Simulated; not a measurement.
## Run report: CO, single-point calculation

- system: CO
- method: RHF-CCSD(T), frozen core/def2-TZVPPD

The input adds 3 ghost centres (basis functions without nuclei or electrons, not drawn) at the places of a partner molecule, so the energy is that in the basis of the pair. The geometry: rigid move from PBE0-D4/def2-TZVP.

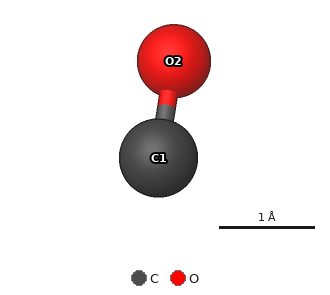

Fig. 1: The structure as given in the input (ball-and-stick view, seen at an oblique angle; atoms are numbered from 1 in the order of the input). Bond lengths as drawn: C–O 1.12 Å.

Input
```yaml
crystal:
  periodic: [false, false, false]
  atoms:
    - {symbol: C, position_ang: [0.233311, 0.297658, -2.084055]}
    - {symbol: O, position_ang: [0.000290, -0.064334, -3.121270]}
basis:
  gaussian:
    orbitals: "def2-TZVPPD.json"
    ghost_atoms:
      - {symbol: Se, position_ang: [-0.471337, -0.328398, 0.911909]}
      - {symbol: H, position_ang: [0.675580, 0.583070, 0.878226]}
      - {symbol: H, position_ang: [-0.390999, -0.441391, 2.373407]}
correlation: {method: ccsd_t}
```

Machine: 2 threads of Arm Neoverse V1, 23 GiB of memory available, shared host.

Command:
```bash
dft run in.yaml --threads 2 --pin off --events-out ev --progress --plain --max-ram 5222MiB
```

Output
```
Functional definition: HF
  name "HF"
  cite "Fock, Z. Phys. 61, 126 (1930) doi:10.1007/BF01340294"
  parent pbe
  exchange = exact_x
  correlation = 0
980 factors; integrals over basis functions are off by at most 9.0e-4 eV
mean field evaluation 1: about -3067.8296 eV, gradient 2.7e1 eV
mean field evaluation 2: about -3067.8321 eV, gradient 2.7e1 eV
mean field evaluation 4: about -3069.0603 eV, gradient 1.8e0 eV
mean field evaluation 8: about -3069.0706 eV, gradient 7.1e-5 eV
mean field evaluation 16: about -3069.0705 eV, gradient 1.6e-1 eV
mean field -3069.07061415 eV, -112.7862647794 hartree, gradient 1.3e-6 eV, S^2 0.000000; 0 other end points of the search recorded, 0 dependent functions left out
2 core orbitals not correlated: weight in the atoms' cores, before any rotation towards them, 1.000 or more for the frozen orbitals, at most 0.000 for the correlated occupied ones
reference -3069.07061415 eV, -112.7862647794 hartree; 5, 5 occupied and 161, 161 virtual orbitals, 980 factors
second order -9.62768706 eV of doubles, -0.00000000 eV of singles
cycle   1  -9.32787177 eV  change    3.0e-1 eV  update   9.2e-2
cycle   2  -9.65304764 eV  change   -3.3e-1 eV  update   3.0e-2
cycle   3  -9.73783780 eV  change   -8.5e-2 eV  update   1.4e-2
cycle   4  -9.72523035 eV  change    1.3e-2 eV  update   2.6e-3
cycle   5  -9.72606444 eV  change   -8.3e-4 eV  update   9.2e-4
cycle   6  -9.72615239 eV  change   -8.8e-5 eV  update   2.1e-4
cycle   7  -9.72608689 eV  change    6.6e-5 eV  update   5.3e-5
cycle   8  -9.72609314 eV  change   -6.3e-6 eV  update   1.7e-5
cycle   9  -9.72608873 eV  change    4.4e-6 eV  update   5.2e-6
```

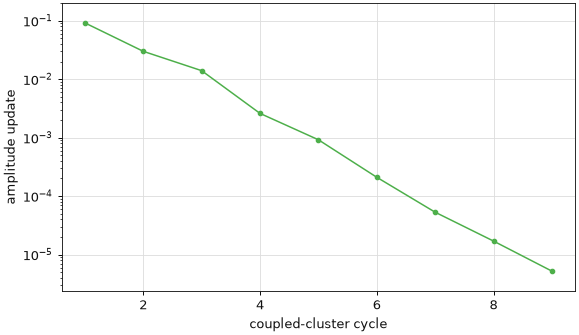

Fig. 2: Convergence of the coupled-cluster equations: amplitude update against the coupled-cluster cycle. The residual falls at every step.

```
perturbative correction -0.45674763 eV, -0.0167851659 hartree
Total energy: -3079.25345051 eV, -113.1604771134 hartree
```

Summary

| quantity | value |
| --- | --- |
| outcome | converged |
| total energy | −3079.2535 eV |
| mean-field energy | −3069.0706 eV |
| CCSD correlation | −9.7261 eV |
| (T) correction | −0.4567 eV |
| T1 diagnostic | 0.018 |
| SCF solution under orbital rotations | stable |
| wall time | 10 s (CPU time 19 s) |
| peak memory | 1.3 GiB |
